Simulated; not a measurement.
# SnSe2 (layers cut from the bulk crystal): band gap by G0W0 on HSE06, part 2 of 2

Wanted: the gap of SnSe2 (layers cut from the bulk crystal) with a many-body correction, and the time that it takes.

HSE06, then G0W0 on it, plane waves, PAW. Known limits of the many-body steps: finite bands, screening cutoff and k mesh; no spin-orbit coupling in G0W0; screening cutoff under 40 eV.

So far. Step 2 (HSE06 levels on the mesh and at listed points): Over mesh and listed points the gap is 1.286 eV, from k = (0.150, 0.000, 0.000) to k = (0.500, 0.000, 0.000). The least direct gap found is 1.590 eV, at k = (0.500, 0.000, 0.000). On the 6×6×1 mesh alone the same run gives 1.289 eV, so that mesh misses an edge of HSE06: 1.289 − 1.286 = +0.003 eV.

In doubt: masses and optical values from hybrid runs of this build are listed as unsure (step 3), which bears on the screening that GW takes from such a start.

## 3. G0W0 on the 6×6×1 mesh

G0W0 replaces the xc potential by a self-energy built once from the orbitals of the start. Levels are corrected in the window of bands that the input names, at points of the mesh.

This step: G0W0 on HSE06, plane waves, PAW; PAW set soft_1.

The input, input.yaml:

```yaml
crystal:
  lattice:
    - [3.8365779286, 0.0, 0.0]
    - [-1.9182889643, 3.3225739498, 0.0]
    - [0.0, 0.0, 41.6]
  atoms:
    - { symbol: Se, position: [0.3333333333, 0.6666666667, 0.3897155451] }
    - { symbol: Sn, position: [0.0, 0.0, 0.4280343979] }
    - { symbol: Se, position: [0.6666666667, 0.3333333333, 0.4663695837] }
    - { symbol: Se, position: [0.3333333333, 0.6666666667, 0.5336304163] }
    - { symbol: Sn, position: [0.0, 0.0, 0.5719656021] }
    - { symbol: Se, position: [0.6666666667, 0.3333333333, 0.6102844549] }
  periodic: [true, true, false]
kpoints:
  mp_grid: { grid: [6, 6, 1] }
hamiltonian:
  xc: hse06
  pseudopotentials: { kind: paw, paw: { folder: soft_1 } }
scf:
  occupations: { method: fixed }
gw:
  n_empty_bands: 293
  ecut_chi: 39
  qp_bands: [v2, c2]
  qp_kpoints: band_edges
  screening: { model: contour_deformation }
```

Launch:

```
$ dft run input.yaml --threads 2 --pin off --max-ram 92160MiB --backend cuda --events-out ev --progress --plain --runs-dir out --devices 1 --max-vram 13GiB
```

Numbers of over 12 decimals in the logs are rounded to 6 here.

What it wrote:

```text
GPUs: using 1 of 1 available (devices: 1).
[...]
GPU FFT provider: cuFFT
GPU libraries: cuBLAS 13.8.2, cuFFT 12.4.0, cuSOLVER 12.3.4
Crystal: 6 atoms, lattice volume = 530.288 Å³
Basis set: ecut = 420 eV, 10375 PW (Γ)
Bands: 56, of which v1, the nominal top of the filled ones, is band 46 counted from 1 (45 counted from 0)
Symmetry: 12 space group operations
[...]
k-points: 7 of 36
[...]
GPU buffer pool allocated for 209952 grid points (all kernels)
[...]
SCF iter   8: F=-33926.889088 eV  HF=-33926.889105 eV  |F-HF|=1.71e-5  |Δ(HF+E_count)|=   8.07e-5  Δρ=5.42e-5  dr2=2.59e-5  ethr=1.46e-6  ⟨swp⟩=3.1  Hψ=908  notcnv=0
SCF 1 stopped early in 8 iterations: F = -33926.889088 eV  dr2 = 2.59e-5
[...]
GPU FFT provider: cuFFT
GPU libraries: cuBLAS 13.8.2, cuFFT 12.4.0, cuSOLVER 12.3.4
[...]
GPU buffer pool allocated for 209952 grid points (all kernels)
[...]
Frozen-core exchange: fock
SCF iter   1: F=—  HF=-33941.112806 eV  |F-HF|=—  |Δ(HF+E_count)|=         —  Δρ=2.81e-3  dr2=4.58e-2  ethr=2.81e-7  ⟨swp⟩=14.0  Hψ=2386  notcnv=0
[...]
SCF iter   6: F=-33941.109154 eV  HF=-33941.109164 eV  |F-HF|=9.61e-6  |Δ(HF+E_count)|=   4.03e-4  Δρ=5.80e-5  dr2=1.74e-5  ethr=1.23e-8  ⟨swp⟩=5.3  Hψ=1564  notcnv=0
SCF 2 stopped early in 6 iterations: F = -33941.109154 eV  dr2 = 1.74e-5
hybrid outer 1: dexx = +2.780e-2 eV, tail = 3.29e-4 eV
GPU FFT provider: cuFFT
GPU libraries: cuBLAS 13.8.2, cuFFT 12.4.0, cuSOLVER 12.3.4
GPU buffer pool allocated for 209952 grid points (all kernels)
[...]
Frozen-core exchange: fock
SCF iter   1: F=—  HF=-33941.109274 eV  |F-HF|=—  |Δ(HF+E_count)|=         —  Δρ=2.76e-5  dr2=3.01e-6  ethr=1.79e-6  ⟨swp⟩=2.6  Hψ=873  notcnv=0
[...]
SCF iter   5: F=-33941.109281 eV  HF=-33941.109281 eV  |F-HF|=3.70e-8  |Δ(HF+E_count)|=   9.89e-8  Δρ=2.13e-6  dr2=2.24e-8  ethr=5.65e-11  ⟨swp⟩=4.3  Hψ=1263  notcnv=0
SCF 3 converged in 5 iterations: F = -33941.109281 eV  dr2 = 2.24e-8
[...]
NSCF: frozen V_eff on 7 k-points
Exchange-term sweep: 0 of 7 (spin, k) points
Exchange-term sweep: 1 of 7 (spin, k) points
Exchange-term sweep: 2 of 7 (spin, k) points
Exchange-term sweep: 3 of 7 (spin, k) points
Exchange-term sweep: 4 of 7 (spin, k) points
Exchange-term sweep: 5 of 7 (spin, k) points
Exchange-term sweep: 6 of 7 (spin, k) points
Exchange-term sweep: 7 of 7 (spin, k) points
G₀W₀ screening: q 1/7
[... further progress lines ...]
[...]
Free energy (F): -33941.109282 eV
Frozen-core exchange: fock
[...]
Internal energy: -33941.109282 eV  (E = F + TS)
E sigma→0 (E₀):  -33941.109282 eV
Fermi energy:    -6.472783 eV
[...]
--- Band table (eV; the first three rows and the last of 7) ---
  k-point 0: bands = [... 42 lower, -6.7113, -6.7113, -6.5803, -6.5803, -4.4890, -3.5840, -2.6495, -2.5457]
  k-point 1: bands = [... 42 lower, -7.7385, -6.7935, -6.6879, -6.4728, -3.7339, -3.4049, -1.9132, -1.5242]
  k-point 2: bands = [... 42 lower, -7.6375, -7.0460, -6.9631, -6.6528, -4.7387, -4.3286, -1.6065, -1.3740]
  k-point 6: bands = [... 42 lower, -7.9384, -7.9384, -7.0805, -7.0805, -4.4467, -3.6226, -0.7914, -0.7914]
  the weakly bound empty levels are not read free of the cell's end (exact_exchange)
  guard bands above this table: 6 of the run's 56 bands. The solve was not asked for them (output.publish_guard_bands: true or output.eigenvalues: true publishes all)
--- G₀W₀: contour deformation, 6 samples at zero and on the imaginary axis and 2 off it, 36 q-points, 293 empty bands' worth ---
  eigenvalues of the whole cell's RPA ε∞ on this k-mesh (on a slab, of 1 + 4πα/V) = 1.2442, 3.4497, 3.4497; static W/v taken at q = 0 is 0.453330
  gw.qp_kpoints: band_edges: 6 of 7 stored k-points solved, in 1 pass; an edge of the gap read off the rows below is read off those points alone
    valence top: of the k-points left out ik 5 came nearest to being solved in a further pass, in band 46 (counted from 1, as in the quasiparticle table): it holds the edge there only if its correction is more favourable than any solved in that band by at least 0.515 eV; those differ by 0.052 eV
    conduction bottom: of the k-points left out ik 5 came nearest to being solved in a further pass, in band 47 (counted from 1, as in the quasiparticle table): it holds the edge there only if its correction is more favourable than any solved in that band by at least 0.890 eV; those differ by 0.111 eV
    ik  band        ε_KS         Σx   Σc(E_QP)       V_xc       Z   E_QP_lin       E_QP  E_QP is
     0    45     -6.5803   -17.4793     1.7672   -15.9542  0.7625    -6.3394    -6.3382  root
     0    46     -6.5803   -17.4793     1.7672   -15.9542  0.7625    -6.3394    -6.3382  root
     0    47     -4.4890   -11.3657    -2.5143   -14.5623  0.7953    -3.7991    -3.8067  root
     0    48     -3.5840   -11.4041    -2.7159   -14.8658  0.7846    -2.8254    -2.8383  root
     1    45     -6.6879   -17.3887     1.8470   -15.7706  0.7588    -6.4601    -6.4590  root
     1    46     -6.4728   -17.4988     1.7754   -15.9702  0.7637    -6.2271    -6.2260  root
     1    47     -3.7339   -11.3704    -2.7237   -14.8412  0.7770    -2.9737    -2.9869  root
     1    48     -3.4049   -11.6623    -2.8217   -15.2584  0.7708    -2.6144    -2.6305  root
     2    45     -6.9631   -17.2504     1.9273   -15.5255  0.7539    -6.7616    -6.7607  root
     2    46     -6.6528   -17.4174     1.8270   -15.8177  0.7607    -6.4265    -6.4255  root
     2    47     -4.7387   -10.7682    -2.5149   -13.9607  0.7840    -4.0530    -4.0611  root
     2    48     -4.3286   -10.4437    -2.7274   -13.8484  0.7815    -3.6415    -3.6513  root
     3    45     -7.1137   -17.2093     1.9718   -15.4308  0.7507    -6.9213    -6.9204  root
     3    46     -6.7737   -17.3844     1.8585   -15.7450  0.7588    -6.5556    -6.5546  root
     3    47     -5.1835   -10.5482    -2.4482   -13.6438  0.7859    -4.5294    -4.5362  root
     3    48     -4.8648   -10.8096    -2.4469   -13.9250  0.7844    -4.1887    -4.1964  root
     4    45     -7.1801   -16.9649     2.0497   -15.0915  0.7529    -7.0046    -7.0038  root
     4    46     -6.6211   -17.3337     1.8821   -15.6806  0.7613    -6.3932    -6.3921  root
     4    47     -3.6724   -11.3672    -2.8010   -14.9261  0.7692    -2.8992    -2.9145  root
     4    48     -3.6544   -11.6916    -2.7331   -15.1993  0.7692    -2.8634    -2.8798  root
     6    45     -7.0805   -17.0832     1.9979   -15.2801  0.7535    -6.8866    -6.8857  root
     6    46     -7.0805   -17.0832     1.9979   -15.2801  0.7535    -6.8866    -6.8857  root
     6    47     -4.4467   -10.5007    -2.6042   -13.7740  0.7802    -3.7689    -3.7776  root
     6    48     -3.6226   -11.1540    -2.8983   -14.7970  0.7640    -2.8603    -2.8780  root
```

The job ended after 88 s (1 × NVIDIA H100 80GB HBM3 (shared by 6 runs) with 2 threads of AMD EPYC 7R13 (Zen 3), shared host; peak memory 2.5 GiB).

This step gave:

- bands summed: 339
- plane waves in the screening matrix: 253
- q-points in the mesh: 36
- G0W0 gap over the corrected points: 1.690 eV
- k of the valence top: 0, 0.1667, 0
- k of the conduction bottom: 0, -0.5, 0
- starting gap on the mesh: 1.289 eV
- Z at the valence top: 0.7637
- Z at the conduction bottom: 0.7859
- least direct G0W0 gap over the corrected points: 2.018 eV

Over 6 of 7 irreducible mesh points the G0W0 gap is 1.690 eV, from k = (0.000, 0.167, 0.000) to k = (0.000, -0.500, 0.000). The HSE06 gap of this run on the mesh is 1.289 eV. The two states that bound the G0W0 gap lie that far apart at the start, so the correction of the gap is 1.690 − 1.289 = +0.401 eV.

Labels follow the order of the start: v1 is the top filled band, c1 the lowest empty one; levels that stay degenerate share a row, the window can cut a multiplet, doubted levels are not marked in this list, bands outside the window were not corrected, and the list may be a part of the corrected levels. Levels before and after the correction, in eV, zero at the valence-band top of each column:

|  | conduction bottom | valence top |
| --- | --- | --- |
| HSE06 | 1.29 | 0.00 |
| G0W0 | 1.69 | 0.00 |

|  | level | occupation | energy (eV) |
| --- | --- | --- | --- |
| HSE06 | (0 0.167 0) v2 | 2 | -0.215 |
| HSE06 | (0 0.167 0) v1 | 2 | 0.000 |
| HSE06 | (0 0.167 0) c1 | 0 | 2.739 |
| HSE06 | (0 0.167 0) c2 | 0 | 3.068 |
| HSE06 | (0 -0.5 0) v2 | 2 | -0.641 |
| HSE06 | (0 -0.5 0) v1 | 2 | -0.301 |
| HSE06 | (0 -0.5 0) c1 | 0 | 1.289 |
| HSE06 | (0 -0.5 0) c2 | 0 | 1.608 |
| G0W0 | (0 0.167 0) v2 | 2 | -0.233 |
| G0W0 | (0 0.167 0) v1 | 2 | 0.000 |
| G0W0 | (0 0.167 0) c1 | 0 | 3.239 |
| G0W0 | (0 0.167 0) c2 | 0 | 3.595 |
| G0W0 | (0 -0.5 0) v2 | 2 | -0.694 |
| G0W0 | (0 -0.5 0) v1 | 2 | -0.329 |
| G0W0 | (0 -0.5 0) c1 | 0 | 1.690 |
| G0W0 | (0 -0.5 0) c2 | 0 | 2.030 |

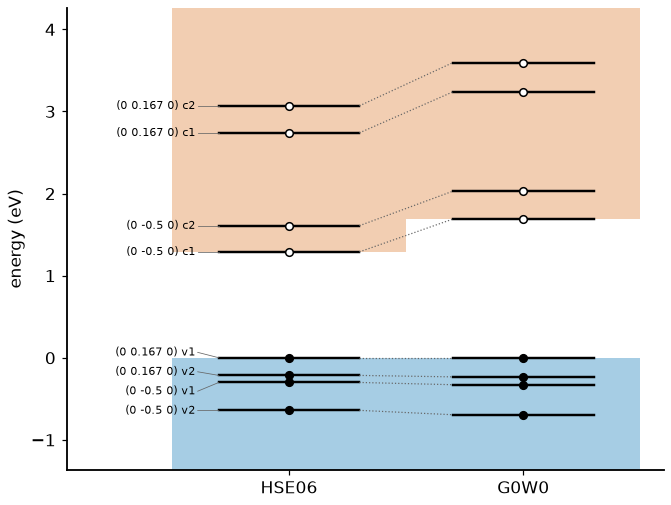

Levels before and after the correction. Shaded: valence and conduction bands. Filled marks are occupied levels, open marks empty ones.

The parts of the quasiparticle energy for the two states that bound the G0W0 gap, in eV on the run's own scale (QP = start + Σx + Σc − Vxc, with Σc at the quasiparticle energy):

| edge | k | band | start | Σx | Σc | Vxc | Z | QP |
| --- | --- | --- | --- | --- | --- | --- | --- | --- |
| valence top | (0.000, 0.167, 0.000) | 46 | −6.473 | −17.499 | 1.775 | −15.970 | 0.764 | −6.226 |
| conduction bottom | (0.000, -0.500, 0.000) | 47 | −5.184 | −10.548 | −2.448 | −13.644 | 0.786 | −4.536 |

For a hybrid start, Vxc holds its share of exact exchange.

## 4. Side by side

Each gap is the least one over the points named; times are wall times on shared hosts, not benchmarks. A G0W0 time includes the run's own self-consistent start. Runs with listed points see these and the mesh alone, so an edge that moves elsewhere is missed. Symmetry makes (0.500, 0.000, 0.000) and (0.000, -0.500, 0.000) one point.

| level | mesh | files, cutoff | bands summed, screening | points | gap (eV) | valence top | conduction bottom | least direct gap (eV) | time |
| --- | --- | --- | --- | --- | --- | --- | --- | --- | --- |
| HSE06 | 6×6×1 | soft_1 PAW, 420 eV | - | mesh and listed points | 1.286 | (0.150, 0.000, 0.000) | (0.500, 0.000, 0.000) | 1.590 | 49 s |
| G0W0@HSE06 | 6×6×1 | soft_1 PAW, 420 eV | 339, 39 eV | 6 of 7 irreducible mesh points | 1.690 | (0.000, 0.167, 0.000) | (0.000, -0.500, 0.000) | 2.018 | 88 s |

## 5. What came out

| Property | Result |
| --- | --- |
| HSE06 gap over mesh and listed points | 1.286 eV, from k = (0.150, 0.000, 0.000) to k = (0.500, 0.000, 0.000) |
| G0W0@HSE06 gap over 6 of 7 irreducible mesh points | 1.690 eV, from k = (0.000, 0.167, 0.000) to k = (0.000, -0.500, 0.000) |
| GW settings | 6×6×1 mesh, 293 empty bands, screening to 39 eV, PAW set soft_1 files |
| known limits | finite bands, screening cutoff and k mesh; no spin-orbit coupling in G0W0; screening cutoff under 40 eV |

Over 6 of 7 irreducible mesh points the G0W0 gap is 1.690 eV, from k = (0.000, 0.167, 0.000) to k = (0.000, -0.500, 0.000). The HSE06 gap of this run on the mesh is 1.289 eV. The two states that bound the G0W0 gap lie that far apart at the start, so the correction of the gap is 1.690 − 1.289 = +0.401 eV. The valence state moves by −6.226 − (−6.473) = +0.247 eV and the conduction state by −4.536 − (−5.184) = +0.648 eV, on the run's own scale; how far single levels stand from their limit in bands is not shown. Over mesh and listed points, HSE06 puts the valence top at k = (0.150, 0.000, 0.000), where no G0W0 correction was computed. The G0W0 gap over the whole zone is therefore not known from this run; at its settings it can only be equal to or under the 1.690 eV found, and no correction is carried over from another point. For the start itself the gap is 1.286 eV over mesh and listed points and 1.289 eV on the mesh of the G0W0 run. No second run with other bands and screening cutoff is shown, so the distance to the basis limit is not known. On another start, G0W0@PBE runs of this series (6×6×1 mesh, soft_1 PAW; not shown as steps) give 1.289 eV with 306 bands and 36 eV and 1.310 eV with 677 bands and 65 eV. G0W0 on other starts in this series, not shown as steps and not all at these settings: 1.289 eV on PBE (6×6×1, soft_1 PAW, 306 bands, 36 eV). Two runs of this series at another level, not shown as steps, test spin-orbit coupling. PBE+SOC against PBE: 0.643 − 0.659 = −0.016 eV. Mesh, set of files and cutoff are the same, but the valence top lies at another k point, so this need not be the shift of one pair of states. The spin-orbit run sees mesh and listed points alone, so its gap is an upper bound: the coupling can move an edge off these points, and the change over the zone, its sign included where it is small, is not known. What spin-orbit coupling does to the G0W0 levels was not computed, so no sum with the G0W0 gap is formed. The G0W0 runs are scalar-relativistic. No pair of G0W0 runs that differ in the mesh alone is shown (6×6×1 is a supercell whose nearest images lie 23 Å apart), so the error from the mesh is not known here. G0W0 is shown with one set of atomic data (soft_1 PAW), so the error from the files is not known here. A screening cutoff under 40 eV is crude: G0W0@HSE06 with 339 bands at 39 eV.

[Paths, hosts, dates, memory and timing lines, banners, echoed tables and standing remarks are left out of the program output.]

[Logs are printed without paths, hosts, clocks, repeated set-up lines and the standing remarks that a program may print on its own settings, such as how far it seeks lower states.]

[Runs of the session that timed out or met a known fault of the program may be left out.]

[Cells called generated may have been cut or substituted from an entry of the Crystallography Open Database or the Materials Project.]

[Hosts, paths, dates, database ids (printed as entryN), source tags and the programs' standing remarks are cut or masked in the printed files.]
